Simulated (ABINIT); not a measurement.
# Beyond one shot: BaTe (Fm-3m), part 3 of 3

Aim: iterate the self-energy on BaTe (Fm-3m) and follow the gap from cycle to cycle.

ABINIT 10.8.3; PBE and many-body steps on it, plane waves. Known limits of the many-body steps: not at the basis limit; exchange with frozen shells missing; no spin-orbit coupling; coarse k mesh.

So far. Step 11 (QSGW, cycle 3): Against the cycle before, the gap moves by −0.027 eV.

The database entry behind the starting cell differs from later determinations by our own check (about 0.2 % short), so it need not match the best structure at ambient conditions.

## 13. Screening, 2×2×2 mesh, 48 bands, screening to 87.1 eV

This step: RPA screening on PBE from quasiparticle energies and orbitals, plane waves, norm-conserving pseudopotentials.

run.abi reads:

```
acell 3*1.0 Angstrom
rprim 
  -0.000000000000 3.493000000000 3.493000000000
  3.493000000000 -0.000000000000 3.493000000000
  3.493000000000 3.493000000000 -0.000000000000
ntypat 2
znucl 56 52
natom 2
typat 1 2
xred 
  0.000000000000 0.000000000000 0.000000000000
  0.500000000000 0.500000000000 0.500000000000
pp_dirpath "pseudos"
pseudos "Ba.upf, Te.upf"
ecut 34
ngkpt 2 2 2
nshiftk 1
shiftk 0 0 0
kptopt 1
chksymbreak 0
istwfk *1
occopt 1
irdwfk 1
optdriver 3
nband 48
ecuteps 3.2
inclvkb 2
awtr 1
symchi 1
irdqps 1
gwcalctyp 28
nqptdm 2
qptdm 
  0.5000000000 0.0000000000 0.0000000000
  0.5000000000 0.5000000000 0.0000000000
indata_prefix "in"
outdata_prefix "out"
tmpdata_prefix "tmp"
```

mrgscr.stdin reads:

```
2
merged
q0_SCR
out_SCR
1
```

Started as:

```
$ OMP_NUM_THREADS=1 mpirun -n 4 abinit run.abi > log; mrgscr < mrgscr.stdin
```

Numbers of over 12 decimals in the logs are rounded to 6 here.

Output:

```text
.Version 10.8.3 of ABINIT. v10.8.2 released Aug 2026.

 Symmetries : space group Fm -3 m (#225); Bravais cF (face-center cubic)
[... echo of the input left out ...]
== DATASET  1 ==================================================================
-   mpi_nproc: 4, omp_nthreads: 1 (-1 if OMP is not activated)

--- !DatasetInfo
iteration_state: {dtset: 1, }
dimensions: {natom: 2, nkpt: 3, mband: 48, nsppol: 1, nspinor: 1, nspden: 1, mpw: 5577, }
cutoff_energies: {ecut:  34.0, pawecutdg:  -1.0, }
[...]
q-point number  2        q = ( 0.500000, 0.500000, 0.000000) [r.l.u.]
--------------------------------------------------------------------------------
[... chi0 elements left out ...]
  Average fulfillment of the sum rule on Im[epsilon] for q-point    3 :     57.53  [%]

== END DATASET(S) ==============================================================
================================================================================

 -outvars: echo values of variables after computation  --------
           etotal      0.0000000000E+00
            nband          48
             nkpt           3
          spgroup         225
 [... the other variables as echoed above ...]

 Calculation completed.
```

Elapsed: 4.8 s, on 4 MPI ranks of Arm Neoverse N1, shared host; peak memory 0.19 GiB.

This step gave:

```
plasma frequency                    : 20.51 eV
plane waves in the screening matrix : 169
```

This screening reads the quasiparticle levels of the cycle before.

## 14. QSGW, cycle 4

This step: QSGW on PBE, plane waves, norm-conserving pseudopotentials.

Edit run.abi of step 13 so:

```diff
@@ -23,14 +23,20 @@
 irdwfk 1
-optdriver 3
+optdriver 4
 nband 48
-ecuteps 3.2
-inclvkb 2
-awtr 1
-symchi 1
-irdqps 1
 gwcalctyp 28
-nqptdm 2
-qptdm 
+ecutsigx 34
+symsigma 0
+nkptgw 3
+kptgw 
+  0.0000000000 0.0000000000 0.0000000000
   0.5000000000 0.0000000000 0.0000000000
   0.5000000000 0.5000000000 0.0000000000
+bdgw 
+  10 19
+  10 19
+  10 19
+ecuteps 3.2
+irdscr 1
+ppmodel 1
+irdqps 1
 indata_prefix "in"
```

Started as:

```
$ OMP_NUM_THREADS=1 mpirun -n 4 abinit run.abi > log
```

Output:

```text
.Version 10.8.3 of ABINIT. v10.8.2 released Aug 2026.

 Symmetries : space group Fm -3 m (#225); Bravais cF (face-center cubic)
[... echo of the input left out ...]
== DATASET  1 ==================================================================
-   mpi_nproc: 4, omp_nthreads: 1 (-1 if OMP is not activated)

--- !DatasetInfo
iteration_state: {dtset: 1, }
dimensions: {natom: 2, nkpt: 3, mband: 48, nsppol: 1, nspinor: 1, nspden: 1, mpw: 5577, }
cutoff_energies: {ecut:  34.0, pawecutdg:  -1.0, }
[...]
Convergence of QP corrections
 >>>>> For spin  1 <<<<<
.  kptgw no:  1; Maximum DeltaE = (   0.000   0.000) for band index:  1
.  kptgw no:  2; Maximum DeltaE = (  -0.011  -0.000) for band index:  1
.  kptgw no:  3; Maximum DeltaE = (   0.007   0.000) for band index:  1

== END DATASET(S) ==============================================================
================================================================================

 -outvars: echo values of variables after computation  --------
           etotal      0.0000000000E+00
            nband          48
             nkpt           3
          spgroup         225
 [... the other variables as echoed above ...]

 Calculation completed.
```

Elapsed: 13 s, on 4 MPI ranks; peak memory 0.88 GiB.

Numbers from this step:

* quasiparticle gap on the points computed: 2.976 eV
* gap of the density functional on the mesh: 1.541 eV
* k of the valence top: 0, 0, 0
* k of the conduction bottom: 0.5, 0.5, 0
* least direct quasiparticle gap on the computed points: 3.189 eV

Against the cycle before, the gap moves by +0.007 eV.

## 15. Side by side

Times are wall times on 4 MPI ranks of Arm Neoverse N1, shared host, good to a factor of about two. A run's time includes the screening step that it read.

```csv
run,mesh,bands,screening cutoff (eV),DFT gap (eV),gap on the mesh (eV),direct (eV),ε∞ used,time
G0W0,2×2×2,48,87.1,1.541,2.599,2.982,11.85,12 s
"QSGW, cycle 1",2×2×2,48,87.1,1.541,2.845,3.231,11.85,19 s
"QSGW, cycle 2",2×2×2,48,87.1,1.541,2.996,3.365,8.85,23 s
"QSGW, cycle 3",2×2×2,48,87.1,1.541,2.969,3.258,8.70,23 s
"QSGW, cycle 4",2×2×2,48,87.1,1.541,2.976,3.189,8.78,23 s
```

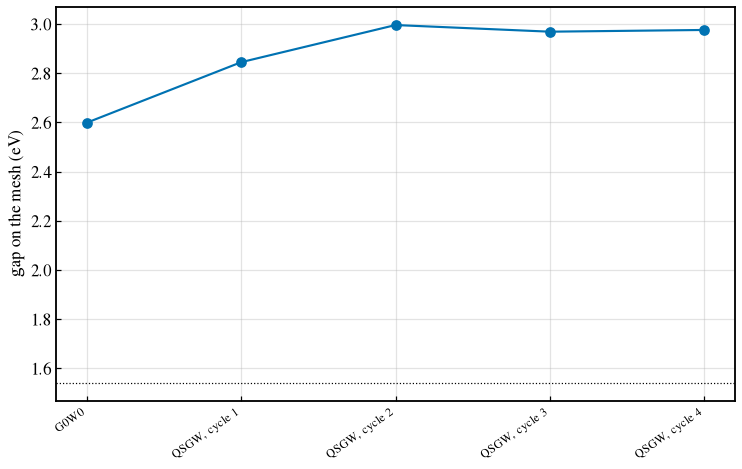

The gap through the cycles; the dotted line is the starting gap.

## 16. Results

```yaml
g0w0: 2.599 eV
qsgw_cycle_1: 2.845 eV
qsgw_cycle_2: 2.996 eV
qsgw_cycle_3: 2.969 eV
qsgw_cycle_4: 2.976 eV
known_limits: not at the basis limit; exchange with frozen shells missing; no spin-orbit coupling; coarse k mesh
```

What this shows: Only the bands that the input lists are updated; the others, empty or deep, keep the functional's energies or take a rigid shift. QSGW ends at 2.98 eV, +0.38 eV from G0W0, after 4 cycles that took 82 s beside the first screening; the last moved the gap by 0.007 eV. Bands and cutoff are finite, so the gap is not at the basis limit. The miss can reach some tenths of an eV and take either sign; the mesh is an error of its own. In the G0W0 runs levels were corrected at 2 k points alone, so a gap called «on the mesh» is the least over those, and an edge elsewhere would be missed. The 2×2×2 mesh is coarse for this cell, which bears on the long-range parts of exchange and screening. The norm-conserving file of at least one element keeps a d shell over frozen s and p shells of the same row. Exchange with those shells is missing from the self-energy, an error of 0.3 to 0.9 eV in cases checked, whose sign depends on which edge lies on those atoms. In the updated screening the q = 0 part is built from Kohn-Sham bands under a rigid shift, the other q from the quasiparticle levels. The many-body steps are scalar-relativistic: spin-orbit coupling is not in them.

[Paths, hosts, dates, memory and timing lines, banners, echoed tables and standing remarks are left out of the program output.]

[Logs are printed without paths, hosts, clocks, repeated set-up lines and the standing remarks that a program may print on its own settings, such as how far it seeks lower states.]

[Runs of the session that timed out or met a known fault of the program may be left out.]

[Hosts, paths, dates, database ids (printed as entryN), source tags and the programs' standing remarks are cut or masked in the printed files.]

[G0W0 gaps are taken among the corrected bands and points alone; a level outside them can change the order at an edge.]

[Where the unnamed code stands beside ABINIT at settings called matched, ABINIT's density can come from a denser mesh and the files from another edition; pairs whose starting gaps differed by over 0.03 eV were left out, so agreement reads better than it is.]
